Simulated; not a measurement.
# The interstitial Cu_i (void) in ZnS (F-43m) at charge 0, part 2 of 2

Aim: the structure, spin and electronic states of Cu_i (void) in ZnS (F-43m) with charge 0. The model is a cell of 54 host atoms with 1 Cu put in.

Plane-wave PAW DFT, r2SCAN; relaxation and single points of a defect supercell.

So far: The starting structure; Relaxation, r2SCAN.

**2. Relaxation, r2SCAN (continued)**

Level of this step: plane-wave PAW DFT, r2SCAN; relaxation of all atoms of a defect supercell; PAW set soft_1.

Relaxation path:

| step | energy less that of the first step (eV) | largest force component (eV/Å) |
| --- | --- | --- |
| 1 | 0.0000 | 1.6461 |
| 2 | -0.7973 | 0.8761 |
| 3 | -1.1109 | 0.2380 |
| 4 | -1.1366 | 0.1836 |
| 5 | -1.1830 | 0.1393 |
| 6 | -1.2234 | 0.0974 |
| 7 | -1.2439 | 0.0367 |
| 8 | -1.2534 | 0.0635 |
| 9 | -1.2691 | 0.1179 |
| 10 | -1.2961 | 0.1099 |
| 11 | -1.3231 | 0.0890 |
| 12 | -1.3543 | 0.0863 |
| 13 | -1.3907 | 0.0923 |
| 14 | -1.4186 | 0.0510 |
| 15 | -1.4151 | 0.1525 |
| 16 | -1.4293 | 0.0301 |
| 17 | -1.4299 | 0.0361 |
| 18 | -1.4299 | 0.0443 |
| 19 | -1.4311 | 0.0093 |
| 20 | -1.4311 | 0.0092 |

Relaxation step 15 was tried and not accepted.

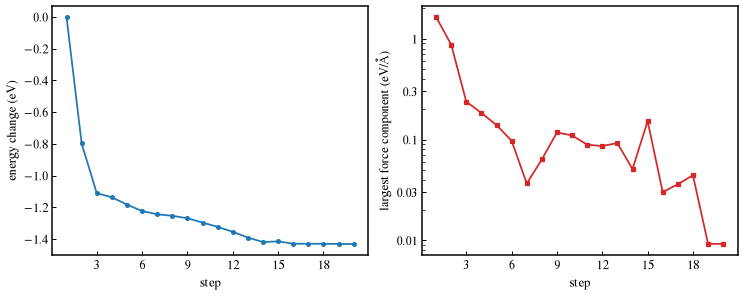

Energy and largest force along the relaxation.

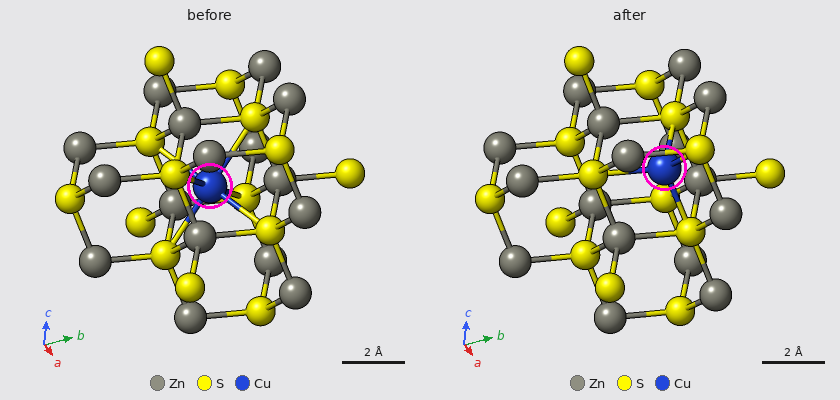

Before and after: the atoms that start within 5 Å of the centre. Cu55, which moves most, is ringed if it is among them.

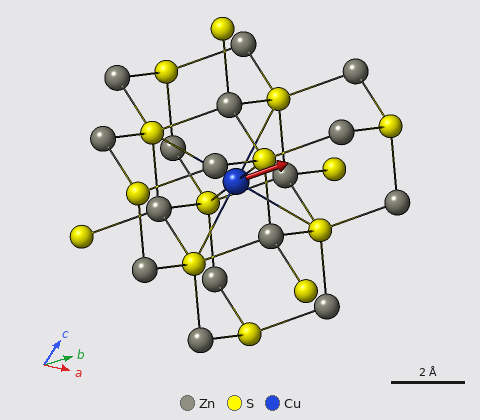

Displacements in the relaxation from the typed sites near the centre, scaled, the mean shift taken out; the longest in the cell stands for 2.28 Å.

The atoms that moved most (Å, from the sites as typed, ahead of the random displacement, the mean shift of all atoms taken out):

| atom | dx | dy | dz | length |
| --- | --- | --- | --- | --- |
| Cu55 | 1.318 | 1.320 | 1.318 | 2.284 |
| Zn25 | -0.070 | 0.017 | -0.070 | 0.101 |
| Zn21 | -0.069 | -0.068 | 0.015 | 0.099 |
| Zn37 | 0.015 | -0.068 | -0.069 | 0.098 |
| Zn5 | -0.023 | -0.073 | -0.023 | 0.080 |
| Zn13 | -0.023 | -0.023 | -0.073 | 0.080 |
| Zn35 | -0.073 | -0.023 | -0.023 | 0.080 |
| S12 | -0.050 | 0.014 | -0.050 | 0.072 |

The largest force component ends at 0.0092 eV/Å, within the tolerance of 0.02 eV/Å. The energy fell by 1.43 eV, counted from the randomly displaced start.

Neighbours of Cu55 at the end:

| atom | distance (Å) |
| --- | --- |
| S18 | 2.376 |
| S12 | 2.381 |
| S16 | 2.382 |
| S54 | 2.382 |
| Zn35 | 2.738 |
| Zn13 | 2.739 |
| Zn5 | 2.741 |
| Zn31 | 2.763 |
| Zn23 | 2.765 |
| Zn1 | 2.766 |

**3. Single point**

Defect states can disperse in a cell of this size, so the energy is taken again at a 2×2×2 shifted mesh, on the relaxed structure. This run also reports how far each state near the gap is spread, and the spin density at the nuclei.

The sampling is now a 2×2×2 shifted mesh.

q0_M1.point/input.yaml

```yaml
crystal:
  checkpoint: "../q0_M1.relax.run"
  host: checkpoint
basis:
  ecutwfc: 500
  xc_grid: 2
hamiltonian:
  xc: r2scan
  pseudopotentials: { kind: paw, paw: { folder: soft_1 } }
kpoints:
  mp_grid: { grid: [2, 2, 2], shift: [0.5, 0.5, 0.5] }
magnetization:
  spin_polarized: true
  initial_magnetization: 1
  spin_locking: { lock_magnetization: hard }
scf:
  occupations: { method: fermi_dirac, width: 0.01 }
  max_iter: 60
output:
  forces: true
  eigenvalues: true
  charged_corrections:
    epsilon: 6.09
    static_epsilon: 9.21
    defect_position: [0.083333, 0.75, 0.75]
  eigenstates: { localisation: true }
  populations: true
  efg: {}
  band_densities: [{ bands: [v1, v1] }, { bands: [c1, c1] }]
  write_density: true
  write_potential: true
  volumetric_format: npy
checkpoint:
  read: "../q0_M1.relax.run"
  write: "../q0_M1.point.run"
  compress: false
  write_wavefunctions: false
  write_every: 100000
```

The run is started by

```sh
> dft run input.yaml --threads 4 --pin off --max-ram 15073MiB --backend cpu --events-out ev --progress --plain --runs-dir out
```

Numbers of over 12 decimals in the logs are rounded to 6 here.

Output:

```text
[...]
crystal.checkpoint: the structure is that of <dir>, a `relax` run, at its step 20: its result, under r2scan at a charge of 0 e; 55 atoms read, 0 with a starting moment; crystal.structure_sha256 for this input is
[...]
Crystal: 55 atoms, lattice volume = 1057.178 Å³
Basis set: ecut = 500 eV, 26813 PW (Γ), exchange–correlation on 180×180×180 points (8 copies of the dense FFT grid, shifted against one another)
Bands: 308, of which v1, the nominal top of the filled ones, is band 253 counted from 1 (252 counted from 0)
Symmetry: 1 space group operations
[...]
k-points: 4 of 8 (time reversal used)
[...]
Stability of the state it starts from, as read at its close in the collinear treatment: not read, because the mixer in use, unlike msr1, does not test its closes by its own steps (another_mixer); its run was given moments
Starting moments: Σ|m| = 1 μB on 55 of 55 sites; this step starts from the density that it was given
[...]
SCF iter  12: F=-120930.967863 eV  HF=-120930.967863 eV  |F-HF|=3.78e-8  |Δ(HF+E_count)|=   2.60e-8  Δρ=1.71e-6 (↑1.71e-6 ↓1.46e-6)  dr2=5.48e-8  dr2_τ=1.42e-10  dr2_m=2.62e-10  M=1.000 μB ∫|m|=1.051 μB  ethr=1.06e-11  ⟨swp⟩=8.0  Hψ=16309  notcnv=0
SCF 1 converged in 12 iterations: F = -120930.967863 eV  dr2 = 5.48e-8
[...]
this state was not tested for a lower state beside it, because the mixer in use, unlike msr1, does not test its closes by its own steps (another_mixer; see scf.mixing.algorithm and scf.lower_state_search)
SCF converged after 12 iterations
Magnetization: 1.0000 μB (253.0000 up, 252.0000 down)
Absolute magnetization: 1.0762 μB (∫|ρ↑−ρ↓|, with the PAW one-centre terms)
[...]
Per-site moments (μB) at R_I (Å): [(0.00437856, 0.954053), (0.010864, 0.955673), (0.002444, 0.958929), [... 52 left out ...]
Free energy (F): -120930.967863 eV
[...]
Internal energy: -120930.963089 eV  (E = F + TS)
E sigma→0 (E₀):  -120930.965476 eV
Entropy (-TS):   -0.004774 eV (-0.087 meV/atom)
Fermi energy:    9.111898 (↑ 9.374281, ↓ 7.394732) eV
[...]
--- Forces (eV/Å), atoms counted from 1 ---
  atom   1  Zn    -0.02453584     0.05770224     0.05872820
  atom   2  S     -0.02269869    -0.03101873    -0.03189964
  [... 2 atoms left out ...]
  atom   5  Zn     0.01384528     0.04764531     0.01494509
  [... 6 atoms left out ...]
  atom  12  S     -0.09545642     0.04487424    -0.09580814
  atom  13  Zn     0.01186535     0.01554887     0.04901093
  [... 2 atoms left out ...]
  atom  16  S     -0.09489426    -0.09627145     0.04707191
  atom  17  Zn     0.01742795     0.01877608     0.01828232
  [... 17 atoms left out ...]
  atom  35  Zn     0.04913670     0.01455396     0.01175692
  [... 12 atoms left out ...]
  atom  48  S     -0.02193850    -0.02177871    -0.02744608
  [... 3 atoms left out ...]
  atom  52  S     -0.02179032    -0.02682414    -0.02195782
  [... 1 atom left out ...]
  atom  54  S      0.04792527    -0.09596820    -0.09531392
  atom  55  Cu    -0.00748363    -0.00697256    -0.00734176
  max |Σ_I F_I| component: 6.48e-4 eV/Å
--- PAW observables at the nuclei: V_zz in 10²¹ V/m², potentials from the cell's mean, atoms counted from 1 ---
  [... 8 lines on atoms farther from the defect left out ...]
  atom   5  Zn V_zz =    -1.566528   η = 0.8454   by run symmetry: allowed
            electrostatic potential = -3942.533367 V   contact ρ = 169878.033893 e/Å³   contact ρ_s (e/Å³): all electrons +0.440634, valence +0.444857
  [... 12 lines on atoms farther from the defect left out ...]
  atom  12  S  V_zz =    +3.561551   η = 0.0479   by run symmetry: allowed
[...]
atom  13  Zn V_zz =    -1.572777   η = 0.8465   by run symmetry: allowed
[...]
atom  16  S  V_zz =    +3.552411   η = 0.0475   by run symmetry: allowed
[...]
atom  17  Zn V_zz =    -0.230193   η = 0.0221   by run symmetry: allowed
[...]
atom  35  Zn V_zz =    -1.574126   η = 0.8472   by run symmetry: allowed
[...]
atom  48  S  V_zz =    +0.432818   η = 0.2912   by run symmetry: allowed
[...]
atom  52  S  V_zz =    +0.433557   η = 0.2851   by run symmetry: allowed
[...]
atom  54  S  V_zz =    +3.549046   η = 0.0472   by run symmetry: allowed
[...]
atom  55  Cu V_zz =    -0.078054   η = 0.1187   by run symmetry: allowed
[...]
--- Band table (eV; the first three rows and the last of 8) ---
[...]
[... further k-points left out ...]
--- Löwdin populations: 55 sites ---
  site symbol       q [e]    m [muB]
     0     Zn     10.6865     0.0115
     1      S      7.1298     0.0144
  [... 2 atoms left out ...]
     4     Zn     10.6830     0.0081
  [... 6 atoms left out ...]
    11      S      7.0976     0.0265
    12     Zn     10.6831     0.0081
  [... 2 atoms left out ...]
    15      S      7.0977     0.0265
    16     Zn     10.6804     0.0084
  [... 17 atoms left out ...]
    34     Zn     10.6831     0.0081
  [... 12 atoms left out ...]
    47      S      7.1316     0.0048
  [... 3 atoms left out ...]
    51      S      7.1316     0.0048
  [... 1 atom left out ...]
    53      S      7.0977     0.0264
    54     Cu     18.6348     0.1915
  spilling = 0.010782 (of n_electrons = 505.000000)
--- Band densities, each state counted as filled ---
  window                                       electrons  max residual (eV)  cut levels
  bands: [v1, v1]                    1.000000 + 1.000000             2.4e-4           0
  bands: [c1, c1]                    1.000000 + 1.000000             2.8e-4           0
```

The job ended after 9.1 min (4 threads of Arm Neoverse V1, shared host; peak memory 8.4 GiB; 34 min of CPU time).

Under r2SCAN at a 2×2×2 shifted mesh the largest force component on this structure is 0.10 eV/Å.

From eigenstates.tsv, first k-point; energies on the run's zero. The participation number counts the atoms that a state is spread over, of 55; bands count from 0.

| spin | band | energy (eV) | occupation | participation | largest share on | share |
| --- | --- | --- | --- | --- | --- | --- |
| down | 246 | 5.446 | 1.00 | 7.2 | Cu55 | 0.35 |
| down | 247 | 5.527 | 1.00 | 19.2 | Cu55 | 0.18 |
| down | 248 | 5.527 | 1.00 | 19.2 | Cu55 | 0.18 |
| down | 249 | 5.627 | 1.00 | 4.5 | Cu55 | 0.44 |
| down | 250 | 5.926 | 1.00 | 12.5 | Cu55 | 0.24 |
| down | 251 | 5.926 | 1.00 | 12.5 | Cu55 | 0.24 |
| down | 252 | 8.856 | 0.00 | 45.5 | Cu55 | 0.05 |
| down | 253 | 9.386 | 0.00 | 24.8 | Cu55 | 0.13 |
| down | 254 | 9.732 | 0.00 | 49.3 | Zn19 | 0.03 |
| down | 255 | 9.841 | 0.00 | 45.6 | Zn19 | 0.04 |
| down | 256 | 10.010 | 0.00 | 49.7 | Zn17 | 0.04 |
| up | 248 | 5.511 | 1.00 | 19.4 | Cu55 | 0.18 |
| up | 249 | 5.585 | 1.00 | 4.7 | Cu55 | 0.44 |
| up | 250 | 5.904 | 1.00 | 13.7 | Cu55 | 0.22 |
| up | 251 | 5.904 | 1.00 | 13.7 | Cu55 | 0.22 |
| up | 252 | 8.739 | 1.00 | 31.6 | Cu55 | 0.09 |
| up | 253 | 9.249 | 1.00 | 31.8 | Cu55 | 0.11 |
| up | 254 | 9.696 | 0.00 | 50.0 | Zn19 | 0.04 |
| up | 255 | 9.800 | 0.00 | 46.7 | Zn19 | 0.05 |
| up | 256 | 9.954 | 0.00 | 38.6 | Zn5 | 0.06 |
| up | 257 | 9.954 | 0.00 | 38.5 | Zn13 | 0.05 |
| up | 258 | 9.983 | 0.00 | 49.8 | Zn17 | 0.04 |

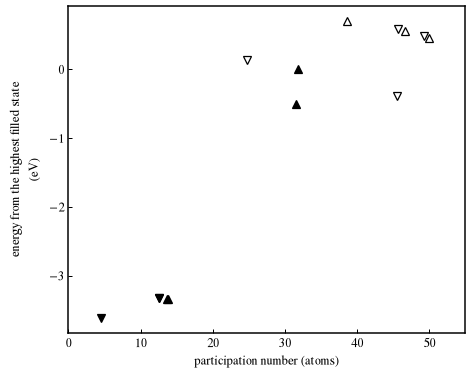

States next to the filling edge at the first k-point: energy against spread. Filled marks are occupied, open marks empty; triangles up and down are the spins.

Löwdin populations of the atoms near the centre, and their excess over far atoms of the same element, which can also hold differences between inequivalent host sites (the log counts sites from 0):

| atom | distance from the centre (Å) | electrons | excess |
| --- | --- | --- | --- |
| Cu55 | 2.29 | 18.635 | - |
| Zn13 | 2.35 | 10.683 | 0.001 |
| Zn5 | 2.35 | 10.683 | 0.001 |
| Zn35 | 2.35 | 10.683 | 0.001 |
| Zn17 | 2.38 | 10.680 | -0.002 |
| S54 | 2.71 | 7.098 | -0.035 |
| S16 | 2.71 | 7.098 | -0.035 |
| S12 | 2.71 | 7.098 | -0.035 |

The largest moments in the atoms' spheres: Cu55 0.05, S12 0.03, S16 0.03, S54 0.03, S18 0.03, Zn37 0.02 μB.

Isotropic hyperfine couplings from the contact spin densities (Fermi contact term with core polarisation, no dipolar part), the largest:

| atom | isotope | distance from the centre (Å) | contact spin density (e/Å³) | A (MHz) |
| --- | --- | --- | --- | --- |
| Cu55 | 63Cu | 2.29 | 9.67 | 1700.1 |
| Zn37 | 67Zn | 4.52 | 3.49 | 145.1 |
| Zn21 | 67Zn | 4.53 | 3.49 | 144.9 |
| Zn25 | 67Zn | 4.53 | 3.48 | 144.5 |
| Zn19 | 67Zn | 6.99 | 2.95 | 122.6 |
| S12 | 33S | 2.71 | 2.34 | 118.9 |
| S54 | 33S | 2.71 | 2.34 | 118.9 |
| S16 | 33S | 2.71 | 2.34 | 118.9 |
| S18 | 33S | 4.66 | 1.93 | 98.1 |
| S32 | 33S | 6.01 | 0.627 | 31.9 |

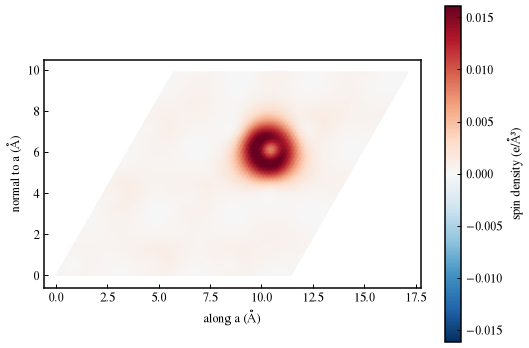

Spin density in the ac plane at fractional y = 0.750, through the centre.

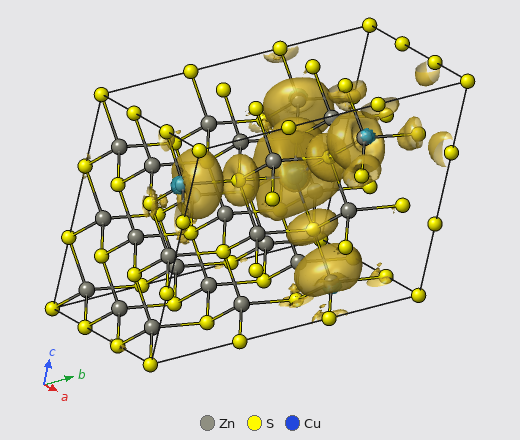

Surfaces of spin density = ±0.0035 e/Å³, which hold about 50 % of the integral of its size. The two colours are the two signs. Bonds to atoms that aren't drawn are left out.

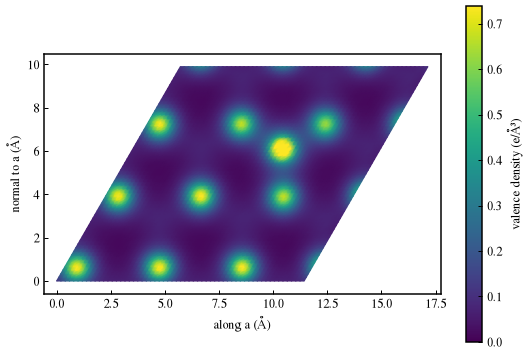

Valence density in the ac plane at fractional y = 0.750, through the centre. It is the smooth field of the valence electrons, not physical close to the nuclei.

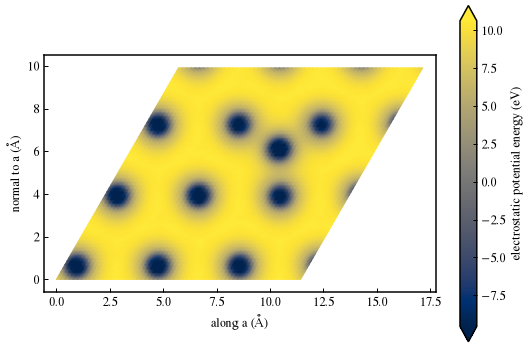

Electrostatic potential energy in the ac plane at fractional y = 0.750, through the centre. With pseudopotentials it is smooth inside the atoms' cores, unlike the true potential.

From the caveats of place-levels on the r2SCAN run of this state at a 2×2×2 shifted mesh, each cut to its opening words:

- charge 0 (1 μB): a band-filling correction moves a carrier to the host's band edge, which changes its energy by -0.516 eV
- charge 0 (1 μB): its displacements don't fall off away from the defect: farther atoms stand 0.02 Å off the host's places
- charge 0 (1 μB): its moments are held at its close (magnetization.spin_locking), by a field of 0.259 eV a Bohr magneton, and its energy and levels are of the state that this [...]
- charge 0 (1 μB): flagged: stability check not made

**4. Summary of results**

```json
{"charge": "0", "total moment": "1.00 μB, locked in the input", "energy gained in the first finished relaxation of this state as set up": "1.43 eV, from the start as set up", "largest displacement from the places given at the start": "2.28 Å", "neighbours of Cu55": "S 2.38, S 2.38, S 2.38, S 2.38, Zn 2.74, Zn 2.74, Zn 2.74, Zn 2.76, Zn 2.77, Zn 2.77 Å", "states at the filling edge": "filled in part"}
```

In words: At charge 0 the cell relaxes by 1.43 eV from its start (a figure that depends in part on that start) in its first finished relaxation; after the last one (r2SCAN) atoms stand up to 2.28 Å from the places given at the start. place-levels (r2SCAN) holds charge 0 at 1 μB, and puts (+1/0) at 2.70 eV (with band filling) above the valence top, with a gap of 2.70 eV. The energy fell by 1.431 eV from the randomly displaced start; against the sites as typed, Cu55 ends farthest off, by 2.28 Å, once the mean shift is taken out. Cu55 ends 2.29 Å from where it was put, so the defect's name tells the start alone. Under r2SCAN at a 2×2×2 shifted mesh, some levels at the filling edge are filled in part, under a smearing of 0.01 eV. Under r2SCAN at a 2×2×2 shifted mesh, the place-levels run that reads this state adds a band-filling term of -0.52 eV, which it does where it finds carriers beyond a band edge of the host. Under r2SCAN the spin or a carrier reads as spread out; as far as it is, those hyperfine couplings shrink as the cell grows and aren't those of a centre alone. What this leaves open: r2SCAN makes the gap too small and tends to spread out bound carriers.

[Logs are printed without paths, hosts, clocks, repeated set-up lines and the standing remarks that a program may print on its own settings, such as how far it seeks lower states.]

[Hosts, paths, dates, database ids (printed as entryN), source tags and the programs' standing remarks are cut or masked in the printed files.]

[A defect's name tells the site on which it was built; relaxed atoms can leave that site.]

[For some hosts the program warned that the k-mesh of the response run may be too coarse for force constants and the static dielectric constant; such warnings are not shown here.]
